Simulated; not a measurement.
**C: geometry relaxation (part 1 of 2)**

System: C (4 atoms in the cell).
Method: DFT, PBEsol, dispersion d3bj, plane waves, PAW, no spin polarisation.

The structure derives from a Materials Project entry.

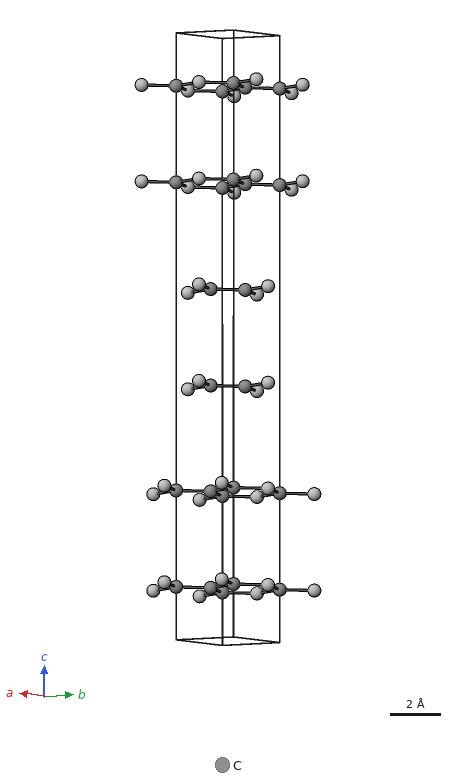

Figure 1. The input geometry (ball-and-stick view of the cell 3 times as large as that of the calculation, set on its symmetry axes, seen at an oblique angle; neighbours outside the cell are drawn fainter). An atom can appear more than once, as a periodic image. Near neighbours in the periodic cell (some may lie outside the picture): C has 3 C at 1.42 Å.

### Input file
```yaml
crystal:
  lattice:
    - [1.2331880975, 0.7119814801, 8.2826151019]
    - [-1.2331880975, 0.7119814801, 8.2826151019]
    - [0.0, -1.4239629602, 8.2826151019]
  atoms:
    - { symbol: C, position: [0.91282692, 0.91282692, 0.91282692] }
    - { symbol: C, position: [0.24614994, 0.24614994, 0.24614994] }
    - { symbol: C, position: [0.75385006, 0.75385006, 0.75385006] }
    - { symbol: C, position: [0.08717308, 0.08717308, 0.08717308] }
kpoints:
  mp_grid: { grid: [12, 12, 12] }
hamiltonian:
  xc: pbesol
  dispersion: d3bj
scf:
  occupations: { method: methfessel_paxton, width: 0.2 }
  initial_density: { chi_scale: 0.3 }
output:
  forces: true
  eigenvalues: true
  stress: true
relax:
  adjacent_minimum: "off"
  f_tol: 0.02
  max_steps: 70
  cell: { stress_tol: 0.1 }
```

Machine: 2 threads of Intel Xeon @ 2.50GHz (Skylake/Cascade Lake), 189 GiB of memory available, shared host.

Launch command:
```bash
dft run input.yaml --threads 2 --pin off --max-ram 5120MiB --backend cpu --events-out ev --progress --plain --runs-dir out
```

### Log
```
The last accepted step is kept in [file] (removed where the run ends without a failure and the disk answers)
basis.fft_grid_basis auto: the FFT boxes are laid along the combinations [[1, 0, -1], [0, 1, -1], [0, 0, 1]] of the cell's own vectors, 2.466, 2.466 and 8.404 Å long. The dense box has 18×18×60 points. Along the cell's own vectors, as sized, it would have 60×60×60, 11.11 times as many. Of the 12 symmetry operations that the crystal satisfies within crystal.symmetry.tolerance (time reversal apart; of a slab, those that keep its plane) the dense box along the cell's own vectors carries 12, and the one as laid loses 8 of those. basis.fft_grid_basis: typed keeps the cell's own vectors: state it where this run's energies or levels are differenced outside the engine with another run's, or held beside a run that keeps those vectors.
Engine: dft, x86_64-unknown-linux-gnu
Pseudopotentials: kind: paw
Pseudopotential: C, paw, valence charge 4, recommended cutoff 420 eV (normal), C.paw
Functional definition: PBEsol
  exchange = pbesol_x
  correlation = pbesol_c
Crystal: 4 atoms, lattice volume = 43.633 Å³
Basis set: ecut = 420 eV, 819 PW (Γ), FFT grids on a1−a3, a2−a3, a3, exchange–correlation on 36×36×120 points (8 copies of the dense FFT grid, shifted against one another)
Bands: 12, of which v1, the nominal top of the filled ones, is band 8 counted from 1 (7 counted from 0)
Symmetry: 12 space group operations
Space group: R-3m (ITA 166), of the structure as read, at distance tolerance 3.5e-5 Å
k-points: 189 of 1728
Non-local potential: C, projectors of the file, l = 0: 2, l = 1: 2, l = 2: 1
PAW form: soft (Blöchl's): semilocal exchange-correlation on the pseudo side does not see the compensation charge
PAW frozen core: C, regenerated for the run's functional, and the local potential with it (the file was generated under x = pbe(κ = 0.804, μ = 0.2195149727645171), c = pbe(β = 0.06672455060314922))
PAW one-centre angular grid: C, 110 points (default); XC on 64 Gauss nodes
Initial density: superposition of atomic densities (chi_scale 0.3, normalization cell)
Initial wavefunctions: pseudopotential atomic-orbital guess
Functional: x = pbesol(κ = 0.804, μ = 0.12345679012345678), c = pbesol(β = 0.046)
SCF iter   1: F=—  HF=-989.162336 eV  |F-HF|=—  |Δ(HF+E_count)|=         —  Δρ=1.15e-1  dr2=5.13e0  ethr=3.10e-3  ⟨swp⟩=4.9  Hψ=12820  notcnv=0
preconditioner: auto → LDOS  [insulator: Δε(μ)=0.130 eV  Ē_g=16.254 eV  σ=0.200 eV  W_gap=0.52  n_scr=6 (ndim 8)  ℏωp=22.5 eV  f_vac=0.092  D(μ)=0.34/eV (n_scr^D=2)  ε∞_Penn≈2.9  β→1.0]
SCF iter   2: F=—  HF=-987.321799 eV  |F-HF|=—  |Δ(HF+E_count)|=    1.84e0  S|Δr|=    0.00e0  Δρ=3.66e-2  dr2=5.34e-1  ethr=3.10e-3  ⟨swp⟩=3.2  Hψ=7348  notcnv=0
SCF iter   3: F=—  HF=-987.091886 eV  |F-HF|=—  |Δ(HF+E_count)|=   2.30e-1  S|Δr|=    0.00e0  Δρ=1.89e-3  dr2=1.86e-3  ethr=3.10e-3  ⟨swp⟩=2.9  Hψ=5880  notcnv=0
SCF iter   4: F=—  HF=-987.091698 eV  |F-HF|=—  |Δ(HF+E_count)|=   1.89e-4  S|Δr|=    0.00e0  Δρ=1.06e-3  dr2=4.18e-4  ethr=1.16e-5  ⟨swp⟩=2.0  Hψ=3790  notcnv=0
SCF iter   5: F=—  HF=-987.091608 eV  |F-HF|=—  |Δ(HF+E_count)|=   8.97e-5  S|Δr|=    0.00e0  Δρ=2.59e-4  dr2=2.23e-5  ethr=2.61e-6  ⟨swp⟩=2.0  Hψ=3541  notcnv=0
SCF iter   6: F=—  HF=-987.091609 eV  |F-HF|=—  |Δ(HF+E_count)|=   8.19e-7  S|Δr|=    0.00e0  Δρ=4.58e-5  dr2=6.91e-7  ethr=1.40e-7  ⟨swp⟩=2.5  Hψ=3701  notcnv=0
SCF iter   7: F=-987.091609 eV  HF=-987.091609 eV  |F-HF|=1.79e-8  |Δ(HF+E_count)|=   3.22e-8  S|Δr|=    0.00e0  Δρ=4.36e-6  dr2=2.47e-8  ethr=6.25e-10  ⟨swp⟩=7.4  Hψ=13487  notcnv=0
SCF 1 converged in 7 iterations: F = -987.091609 eV  dr2 = 2.47e-8
  greatest PAW one-centre occupation: 0.670 electrons in one spin orbital (limit 2), on the C atom at site 3 (counted from 0), in its partial waves of l = 0
relax step   1: F+E_penalty+E_count = -987.09160878 eV  Δ(F+E_penalty+E_count) = +0.000e0 eV  max|allowed force component| = 5.493e-3 eV/Å  Δτ_max = 0.0000 Å  P = -2.767 GPa  Ω = 43.633 Å³  (7 SCF iters, dr2 threshold 1.00e-7 eV, accepted)
Crystal: 4 atoms, lattice volume = 41.803 Å³
Basis set: ecut = 420 eV, 801 PW (Γ), FFT grids on a1−a3, a2−a3, a3, exchange–correlation on 36×36×120 points (8 copies of the dense FFT grid, shifted against one another)
Initial density: handed on by an earlier stage of this run
Initial wavefunctions: those handed on with the density
iter 1 solved again at ethr=1.85e-4 eV; its pass at ethr=3.10e-3 eV (dr2=2.96e-2 eV) is discarded
SCF iter   1: F=—  HF=-987.127241 eV  |F-HF|=—  |Δ(HF+E_count)|=         —  Δρ=8.18e-3  dr2=3.11e-2  ethr=1.85e-4  ⟨swp⟩=1.2  Hψ=18488  notcnv=0
preconditioner: auto → none  [insulator: Δε(μ)=0.261 eV  Ē_g=15.458 eV  σ=0.200 eV  W_gap=0.88  n_scr=4 (ndim 8)  ℏωp=23.0 eV  f_vac=0.156  D(μ)=0.14/eV (n_scr^D=0)  ε∞_Penn≈3.2]
SCF iter   2: F=—  HF=-987.117196 eV  |F-HF|=—  |Δ(HF+E_count)|=   1.00e-2  S|Δr|=    0.00e0  Δρ=2.65e-3  dr2=4.75e-3  ethr=1.85e-4  ⟨swp⟩=2.7  Hψ=3638  notcnv=0
SCF iter   3: F=—  HF=-987.116341 eV  |F-HF|=—  |Δ(HF+E_count)|=   8.54e-4  S|Δr|=    0.00e0  Δρ=1.49e-3  dr2=1.34e-3  ethr=2.97e-5  ⟨swp⟩=2.2  Hψ=3259  notcnv=0
SCF iter   4: F=—  HF=-987.116037 eV  |F-HF|=—  |Δ(HF+E_count)|=   3.05e-4  S|Δr|=    0.00e0  Δρ=5.02e-4  dr2=3.26e-5  ethr=8.36e-6  ⟨swp⟩=2.1  Hψ=3127  notcnv=0
SCF iter   5: F=—  HF=-987.116051 eV  |F-HF|=—  |Δ(HF+E_count)|=   1.42e-5  S|Δr|=    0.00e0  Δρ=3.77e-5  dr2=2.97e-7  ethr=2.50e-9  ⟨swp⟩=6.2  Hψ=14778  notcnv=0
SCF iter   6: F=-987.116051 eV  HF=-987.116051 eV  |F-HF|=3.66e-8  |Δ(HF+E_count)|=   2.25e-7  S|Δr|=    0.00e0  Δρ=1.19e-5  dr2=5.32e-8  ethr=1.85e-9  ⟨swp⟩=2.8  Hψ=8923  notcnv=0
SCF 2 converged in 6 iterations: F = -987.116051 eV  dr2 = 5.32e-8
  greatest PAW one-centre occupation: 0.672 electrons in one spin orbital (limit 2), on the C atom at site 3 (counted from 0), in its partial waves of l = 0
relax step   2: F+E_penalty+E_count = -987.11605130 eV  Δ(F+E_penalty+E_count) = -2.444e-2 eV  max|allowed force component| = 4.037e-3 eV/Å  Δτ_max = 0.0179 Å  P = -1.112 GPa  Ω = 41.803 Å³  energy of the carried Pulay correction = +5.710e-3 eV  (6 SCF iters, dr2 threshold 4.00e-7 eV, accepted)
Crystal: 4 atoms, lattice volume = 39.575 Å³
Basis set: ecut = 420 eV, 745 PW (Γ), FFT grids on a1−a3, a2−a3, a3, exchange–correlation on 36×36×120 points (8 copies of the dense FFT grid, shifted against one another)
iter 1 solved again at ethr=1.80e-4 eV; its pass at ethr=3.10e-3 eV (dr2=2.88e-2 eV) is discarded
SCF iter   1: F=—  HF=-987.151784 eV  |F-HF|=—  |Δ(HF+E_count)|=         —  Δρ=7.49e-3  dr2=2.97e-2  ethr=1.80e-4  ⟨swp⟩=1.1  Hψ=19501  notcnv=0
preconditioner: auto → none  [insulator: Δε(μ)=0.346 eV  Ē_g=15.567 eV  σ=0.200 eV  W_gap=1.01  n_scr=4 (ndim 8)  ℏωp=23.6 eV  f_vac=0.106  D(μ)=0.05/eV (n_scr^D=0)  ε∞_Penn≈3.3]
SCF iter   2: F=—  HF=-987.141127 eV  |F-HF|=—  |Δ(HF+E_count)|=   1.07e-2  S|Δr|=    0.00e0  Δρ=2.42e-3  dr2=2.46e-3  ethr=1.80e-4  ⟨swp⟩=3.0  Hψ=3813  notcnv=0
SCF iter   3: F=—  HF=-987.140909 eV  |F-HF|=—  |Δ(HF+E_count)|=   2.18e-4  S|Δr|=    0.00e0  Δρ=9.36e-4  dr2=7.54e-4  ethr=1.54e-5  ⟨swp⟩=2.4  Hψ=3600  notcnv=0
SCF iter   4: F=—  HF=-987.140742 eV  |F-HF|=—  |Δ(HF+E_count)|=   1.67e-4  S|Δr|=    0.00e0  Δρ=5.05e-4  dr2=3.76e-5  ethr=4.71e-6  ⟨swp⟩=2.1  Hψ=3053  notcnv=0
SCF iter   5: F=—  HF=-987.140767 eV  |F-HF|=—  |Δ(HF+E_count)|=   2.56e-5  S|Δr|=    0.00e0  Δρ=4.34e-5  dr2=3.17e-7  ethr=2.50e-9  ⟨swp⟩=6.0  Hψ=13897  notcnv=0
SCF iter   6: F=-987.140768 eV  HF=-987.140768 eV  |F-HF|=7.07e-9  |Δ(HF+E_count)|=   4.22e-7  S|Δr|=    0.00e0  Δρ=7.70e-6  dr2=2.01e-8  ethr=1.98e-9  ⟨swp⟩=2.6  Hψ=8604  notcnv=0
SCF 3 converged in 6 iterations: F = -987.140768 eV  dr2 = 2.01e-8
  greatest PAW one-centre occupation: 0.673 electrons in one spin orbital (limit 2), on the C atom at site 3 (counted from 0), in its partial waves of l = 0
relax step   3: F+E_penalty+E_count = -987.14076759 eV  Δ(F+E_penalty+E_count) = -2.472e-2 eV  max|allowed force component| = 1.804e-2 eV/Å  Δτ_max = 0.0080 Å  P = -0.040 GPa  Ω = 39.575 Å³  energy of the carried Pulay correction = +1.301e-2 eV  (6 SCF iters, dr2 threshold 4.00e-7 eV, accepted)
Crystal: 4 atoms, lattice volume = 37.461 Å³
Basis set: ecut = 420 eV, 707 PW (Γ), FFT grids on a1−a3, a2−a3, a3, exchange–correlation on 36×36×120 points (8 copies of the dense FFT grid, shifted against one another)
iter 1 solved again at ethr=6.57e-4 eV; its pass at ethr=3.10e-3 eV (dr2=1.05e-1 eV) is discarded
SCF iter   1: F=—  HF=-987.198264 eV  |F-HF|=—  |Δ(HF+E_count)|=         —  Δρ=1.83e-2  dr2=1.06e-1  ethr=6.57e-4  ⟨swp⟩=1.0  Hψ=19307  notcnv=0
preconditioner: auto → none  [insulator: Δε(μ)=0.364 eV  Ē_g=15.652 eV  σ=0.200 eV  W_gap=1.03  n_scr=4 (ndim 8)  ℏωp=24.3 eV  f_vac=0.034  D(μ)=0.04/eV (n_scr^D=0)  ε∞_Penn≈3.4]
SCF iter   2: F=—  HF=-987.169885 eV  |F-HF|=—  |Δ(HF+E_count)|=   2.84e-2  S|Δr|=    0.00e0  Δρ=6.30e-3  dr2=2.37e-2  ethr=6.57e-4  ⟨swp⟩=2.3  Hψ=4106  notcnv=0
SCF iter   3: F=—  HF=-987.164358 eV  |F-HF|=—  |Δ(HF+E_count)|=   5.53e-3  S|Δr|=    0.00e0  Δρ=3.99e-3  dr2=3.26e-3  ethr=1.48e-4  ⟨swp⟩=2.1  Hψ=3102  notcnv=0
SCF iter   4: F=—  HF=-987.163805 eV  |F-HF|=—  |Δ(HF+E_count)|=   5.53e-4  S|Δr|=    0.00e0  Δρ=1.76e-3  dr2=5.94e-4  ethr=2.04e-5  ⟨swp⟩=1.4  Hψ=2741  notcnv=0
SCF iter   5: F=—  HF=-987.163714 eV  |F-HF|=—  |Δ(HF+E_count)|=   9.12e-5  S|Δr|=    0.00e0  Δρ=3.87e-4  dr2=2.50e-5  ethr=3.71e-6  ⟨swp⟩=2.3  Hψ=3560  notcnv=0
SCF iter   6: F=—  HF=-987.163711 eV  |F-HF|=—  |Δ(HF+E_count)|=   2.38e-6  S|Δr|=    0.00e0  Δρ=6.09e-5  dr2=9.54e-7  ethr=1.56e-7  ⟨swp⟩=2.6  Hψ=3792  notcnv=0
SCF iter   7: F=-987.163711 eV  HF=-987.163711 eV  |F-HF|=1.07e-8  |Δ(HF+E_count)|=   1.80e-7  S|Δr|=    0.00e0  Δρ=5.95e-6  dr2=2.10e-8  ethr=2.50e-9  ⟨swp⟩=6.6  Hψ=11840  notcnv=0
the search or the solves at the SCF's close seem to have found levels that the self-consistency loop had missed (the run counts 1). By its estimate they hold under 1e-12 electrons; where the run keeps them, the occupations were computed again with them
SCF 4 converged in 7 iterations: F = -987.163711 eV  dr2 = 2.10e-8
relax step   4: F+E_penalty+E_count = -987.16371121 eV  Δ(F+E_penalty+E_count) = -2.294e-2 eV  max|allowed force component| = 3.161e-2 eV/Å  Δτ_max = 0.0526 Å  P = +0.264 GPa  Ω = 37.461 Å³  energy of the carried Pulay correction = +2.028e-2 eV  (7 SCF iters, dr2 threshold 4.00e-7 eV, accepted)
Crystal: 4 atoms, lattice volume = 35.309 Å³
Basis set: ecut = 420 eV, 665 PW (Γ), FFT grids on a1−a3, a2−a3, a3, exchange–correlation on 36×36×120 points (8 copies of the dense FFT grid, shifted against one another)
iter 1 solved again at ethr=2.51e-3 eV; its pass at ethr=3.10e-3 eV (dr2=4.01e-1 eV) is discarded
SCF iter   1: F=—  HF=-987.308584 eV  |F-HF|=—  |Δ(HF+E_count)|=         —  Δρ=3.83e-2  dr2=4.04e-1  ethr=2.51e-3  ⟨swp⟩=1.0  Hψ=19427  notcnv=0
preconditioner: auto → none  [insulator: Δε(μ)=0.248 eV  Ē_g=15.777 eV  σ=0.200 eV  W_gap=0.86  n_scr=4 (ndim 8)  ℏωp=25.0 eV  f_vac=0.021  D(μ)=0.12/eV (n_scr^D=0)  ε∞_Penn≈3.5]
SCF iter   2: F=—  HF=-987.207890 eV  |F-HF|=—  |Δ(HF+E_count)|=   1.01e-1  S|Δr|=    0.00e0  Δρ=1.34e-2  dr2=1.01e-1  ethr=2.51e-3  ⟨swp⟩=2.3  Hψ=4174  notcnv=0
SCF iter   3: F=—  HF=-987.182619 eV  |F-HF|=—  |Δ(HF+E_count)|=   2.53e-2  S|Δr|=    0.00e0  Δρ=8.91e-3  dr2=1.12e-2  ethr=6.31e-4  ⟨swp⟩=2.1  Hψ=3736  notcnv=0
SCF iter   4: F=—  HF=-987.180126 eV  |F-HF|=—  |Δ(HF+E_count)|=   2.49e-3  S|Δr|=    0.00e0  Δρ=2.59e-3  dr2=7.75e-4  ethr=7.02e-5  ⟨swp⟩=1.9  Hψ=3538  notcnv=0
SCF iter   5: F=—  HF=-987.180052 eV  |F-HF|=—  |Δ(HF+E_count)|=   7.36e-5  S|Δr|=    0.00e0  Δρ=3.72e-4  dr2=1.34e-5  ethr=4.84e-6  ⟨swp⟩=2.1  Hψ=3822  notcnv=0
SCF iter   6: F=—  HF=-987.180053 eV  |F-HF|=—  |Δ(HF+E_count)|=   1.32e-6  S|Δr|=    0.00e0  Δρ=1.04e-4  dr2=3.04e-6  ethr=8.37e-8  ⟨swp⟩=2.6  Hψ=3882  notcnv=0
SCF iter   7: F=-987.180052 eV  HF=-987.180052 eV  |F-HF|=1.53e-9  |Δ(HF+E_count)|=   7.03e-7  S|Δr|=    0.00e0  Δρ=5.74e-6  dr2=9.64e-9  ethr=2.50e-9  ⟨swp⟩=4.6  Hψ=12326  notcnv=0
SCF 5 converged in 7 iterations: F = -987.180052 eV  dr2 = 9.64e-9
relax step   5: F+E_penalty+E_count = -987.18005249 eV  Δ(F+E_penalty+E_count) = -1.634e-2 eV  max|allowed force component| = 1.420e-2 eV/Å  Δτ_max = 0.1213 Å  P = +0.721 GPa  Ω = 35.309 Å³  energy of the carried Pulay correction = +2.802e-2 eV  (7 SCF iters, dr2 threshold 4.00e-7 eV, accepted)
Crystal: 4 atoms, lattice volume = 36.318 Å³
Basis set: ecut = 420 eV, 695 PW (Γ), FFT grids on a1−a3, a2−a3, a3, exchange–correlation on 36×36×120 points (8 copies of the dense FFT grid, shifted against one another)
iter 1 solved again at ethr=2.50e-4 eV; its pass at ethr=3.10e-3 eV (dr2=4.00e-2 eV) is discarded
SCF iter   1: F=—  HF=-987.189378 eV  |F-HF|=—  |Δ(HF+E_count)|=         —  Δρ=1.09e-2  dr2=4.01e-2  ethr=2.50e-4  ⟨swp⟩=1.0  Hψ=18042  notcnv=0
preconditioner: auto → none  [insulator: Δε(μ)=0.287 eV  Ē_g=15.618 eV  σ=0.200 eV  W_gap=0.93  n_scr=4 (ndim 8)  ℏωp=24.6 eV  f_vac=0.031  D(μ)=0.09/eV (n_scr^D=0)  ε∞_Penn≈3.5]
SCF iter   2: F=—  HF=-987.180167 eV  |F-HF|=—  |Δ(HF+E_count)|=   9.21e-3  S|Δr|=    0.00e0  Δρ=3.73e-3  dr2=1.10e-2  ethr=2.50e-4  ⟨swp⟩=2.2  Hψ=3383  notcnv=0
SCF iter   3: F=—  HF=-987.177567 eV  |F-HF|=—  |Δ(HF+E_count)|=   2.60e-3  S|Δr|=    0.00e0  Δρ=2.58e-3  dr2=1.12e-3  ethr=6.85e-5  ⟨swp⟩=2.1  Hψ=3089  notcnv=0
SCF iter   4: F=—  HF=-987.177362 eV  |F-HF|=—  |Δ(HF+E_count)|=   2.05e-4  S|Δr|=    0.00e0  Δρ=7.02e-4  dr2=6.51e-5  ethr=7.00e-6  ⟨swp⟩=2.2  Hψ=3504  notcnv=0
SCF iter   5: F=—  HF=-987.177362 eV  |F-HF|=—  |Δ(HF+E_count)|=   4.68e-8  S|Δr|=    0.00e0  Δρ=9.44e-5  dr2=1.04e-6  ethr=4.07e-7  ⟨swp⟩=2.1  Hψ=3771  notcnv=0
SCF iter   6: F=-987.177363 eV  HF=-987.177363 eV  |F-HF|=1.81e-8  |Δ(HF+E_count)|=   4.68e-7  S|Δr|=    0.00e0  Δρ=1.07e-5  dr2=3.05e-8  ethr=2.50e-9  ⟨swp⟩=6.7  Hψ=12042  notcnv=0
SCF 6 converged in 6 iterations: F = -987.177363 eV  dr2 = 3.05e-8
relax step   6: F+E_penalty+E_count = -987.17736255 eV  Δ(F+E_penalty+E_count) = +2.690e-3 eV  max|allowed force component| = 9.942e-3 eV/Å  Δτ_max = 0.0324 Å  P = +0.120 GPa  Ω = 36.318 Å³  energy of the carried Pulay correction = +2.436e-2 eV  (6 SCF iters, dr2 threshold 4.00e-7 eV, accepted)
Crystal: 4 atoms, lattice volume = 36.046 Å³
iter 1 solved again at ethr=4.68e-5 eV; its pass at ethr=3.10e-3 eV (dr2=7.49e-3 eV) is discarded
SCF iter   1: F=—  HF=-987.181188 eV  |F-HF|=—  |Δ(HF+E_count)|=         —  Δρ=5.06e-3  dr2=7.67e-3  ethr=4.68e-5  ⟨swp⟩=1.9  Hψ=17398  notcnv=0
preconditioner: auto → none  [insulator: Δε(μ)=0.263 eV  Ē_g=15.659 eV  σ=0.200 eV  W_gap=0.89  n_scr=4 (ndim 8)  ℏωp=24.7 eV  f_vac=0.023  D(μ)=0.11/eV (n_scr^D=0)  ε∞_Penn≈3.5]
SCF iter   2: F=—  HF=-987.179456 eV  |F-HF|=—  |Δ(HF+E_count)|=   1.73e-3  S|Δr|=    0.00e0  Δρ=1.75e-3  dr2=2.17e-3  ethr=4.68e-5  ⟨swp⟩=2.0  Hψ=3137  notcnv=0
SCF iter   3: F=—  HF=-987.178924 eV  |F-HF|=—  |Δ(HF+E_count)|=   5.32e-4  S|Δr|=    0.00e0  Δρ=1.23e-3  dr2=2.15e-4  ethr=1.36e-5  ⟨swp⟩=2.1  Hψ=3095  notcnv=0
SCF iter   4: F=—  HF=-987.178877 eV  |F-HF|=—  |Δ(HF+E_count)|=   4.67e-5  S|Δr|=    0.00e0  Δρ=2.73e-4  dr2=8.10e-6  ethr=1.34e-6  ⟨swp⟩=2.0  Hψ=3588  notcnv=0
SCF iter   5: F=-987.178877 eV  HF=-987.178877 eV  |F-HF|=1.91e-8  |Δ(HF+E_count)|=   1.22e-8  S|Δr|=    0.00e0  Δρ=3.39e-5  dr2=1.19e-7  ethr=1.42e-9  ⟨swp⟩=4.5  Hψ=12322  notcnv=0
SCF 7 converged in 5 iterations: F = -987.178877 eV  dr2 = 1.19e-7
relax step   7: F+E_penalty+E_count = -987.17887689 eV  Δ(F+E_penalty+E_count) = -1.514e-3 eV  max|allowed force component| = 1.926e-3 eV/Å  Δτ_max = 0.0158 Å  P = -0.010 GPa  Ω = 36.046 Å³  energy of the carried Pulay correction = +2.535e-2 eV  (5 SCF iters, dr2 threshold 2.27e-7 eV, accepted)
Basis set: ecut = 420 eV, 695 PW (Γ), FFT grids on a1−a3, a2−a3, a3, exchange–correlation on 36×36×96 points (8 copies of the dense FFT grid, shifted against one another)
Initial wavefunctions: pseudopotential atomic-orbital guess (no wavefunctions were taken with the density)
iter 1 solved again at ethr=2.66e-7 eV; its pass at ethr=3.10e-3 eV (dr2=4.25e-5 eV) is discarded
SCF iter   1: F=—  HF=-987.171145 eV  |F-HF|=—  |Δ(HF+E_count)|=         —  Δρ=5.13e-4  dr2=1.18e-5  ethr=2.66e-7  ⟨swp⟩=3.4  Hψ=18703  notcnv=0
preconditioner: auto → none  [insulator: Δε(μ)=0.266 eV  Ē_g=15.653 eV  σ=0.200 eV  W_gap=0.89  n_scr=4 (ndim 8)  ℏωp=24.7 eV  f_vac=0.024  D(μ)=0.10/eV (n_scr^D=0)  ε∞_Penn≈3.5]
SCF iter   2: F=—  HF=-987.171172 eV  |F-HF|=—  |Δ(HF+E_count)|=   2.67e-5  S|Δr|=    0.00e0  Δρ=2.54e-4  dr2=2.60e-6  ethr=7.38e-8  ⟨swp⟩=2.1  Hψ=3616  notcnv=0
SCF iter   3: F=—  HF=-987.171183 eV  |F-HF|=—  |Δ(HF+E_count)|=   1.13e-5  S|Δr|=    0.00e0  Δρ=2.14e-5  dr2=1.04e-7  ethr=1.62e-8  ⟨swp⟩=3.0  Hψ=3911  notcnv=0
SCF iter   4: F=—  HF=-987.171182 eV  |F-HF|=—  |Δ(HF+E_count)|=   5.84e-7  S|Δr|=    0.00e0  Δρ=8.42e-6  dr2=3.60e-8  ethr=6.52e-10  ⟨swp⟩=2.1  Hψ=3695  notcnv=0
SCF iter   5: F=—  HF=-987.171182 eV  |F-HF|=—  |Δ(HF+E_count)|=   5.75e-9  S|Δr|=    0.00e0  Δρ=2.61e-6  dr2=1.95e-9  ethr=2.25e-10  ⟨swp⟩=2.7  Hψ=3300  notcnv=0
SCF iter   6: F=-987.171182 eV  HF=-987.171182 eV  |F-HF|=4.56e-11  |Δ(HF+E_count)|=  2.50e-10  S|Δr|=    0.00e0  Δρ=5.77e-7  dr2=1.47e-10  ethr=1.00e-12  ⟨swp⟩=3.4  Hψ=9805  notcnv=0
SCF 8 converged in 6 iterations: F = -987.171182 eV  dr2 = 1.47e-10
```

Run time: the run behind this (4 atoms in its input) took 71 s (wall time) on 2 threads of Intel Xeon at 2.5 GHz (Skylake/Cascade Lake). The machine was shared, and the program was a development build.
